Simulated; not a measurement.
## AlN (F-43m): in-plane stress against strain, fitted and tested on a withheld row

System: AlN (F-43m), 1 N and 1 Al in the cell. From the study “AlN (F-43m): modes against biaxial strain in the (001) plane”.

Method: DFT LDA, scalar-relativistic, plane waves, PAW; PAW set soft_1. Settings shared by all rows: cutoff 420 eV. The PAW files were made for PBE; the program adapts parts of them to the functional of the run, but their partial waves stay those of PBE, an approximation that was not tested in this session. Only the zone centre was solved, so an instability at another wavevector cannot show here.

Stress is positive in compression; energies are extrapolated to zero smearing, and E0 is that at rest; the axis is the normal of the plane; the edges not held and the atoms are relaxed in each cell.

Computed values, one withheld:

```
strain (%)  in-plane stress (GPa)
        -4                  13.66
        -3                   9.77
        -2                   6.21
        -1                   2.97
         0                   0.00
         1                  -2.69
         2                      ?
         3                  -7.34
         4                  -9.33
```

What in-plane stress should the row at strain = 2 % hold? Fit a suitable law to the other rows.

**Law.** Hooke's law makes the stress proportional to the strain at first, and higher-order elasticity bends the line, so a cubic is fitted; stress is positive in compression. In symbols, σ = c0 + c1 x + c2 x² + c3 x³, x in %, with in-plane stress in GPa.

**Fit.** Least squares on 8 rows gives c0 = 0.0013976, c1 = -2.8235, c2 = 0.13512 and c3 = -0.0031377.

```
strain (%)  computed     fit  computed − fit
        -4     13.66  13.658           0.002
        -3      9.77   9.773          -0.003
        -2      6.21   6.214          -0.004
        -1      2.97   2.963           0.007
         0      0.00   0.001          -0.001
         1     -2.69  -2.690           0.000
         3     -7.34  -7.338          -0.002
         4     -9.33  -9.331           0.001
```

The slope at zero strain gives a biaxial modulus of −100 c1 = 282 GPa in the (001) plane.

**Prediction.** At strain = 2 % the law predicts -5.130 GPa. The computed value is -5.13 GPa, within one unit of its last digit of the prediction. The row lies between fitted rows, so this is an interpolation. The miss is of the size of the rounding of the printed values.

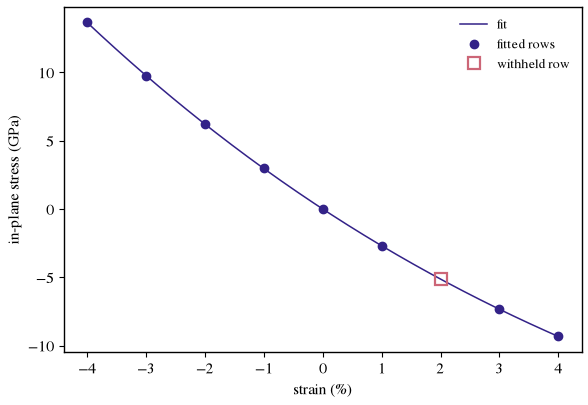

The rows, the fitted law and the withheld row.

Measured cost of this study's runs, whether or not they are used above (LDA, AlN, 2 atoms, cutoff 420 eV), all on 4 threads of Intel Xeon Platinum 8559C (Emerald Rapids), shared host:

| run | k-mesh | runs | wall time |
| --- | --- | --- | --- |
| cell relaxation | 10×10×10 | 1 | 0.99 s |
| cell relaxation | 12×12×12 | 9 | 1.1 to 3.9 s each |
| DFPT phonons | 12×12×12 | 9 | 3.4 to 15 s each |

[Logs are printed without paths, hosts, clocks, repeated set-up lines and the standing remarks that a program may print on its own settings, such as how far it seeks lower states.]

[Hosts, paths, dates, database ids (printed as entryN), source tags and the programs' standing remarks are cut or masked in the printed files.]
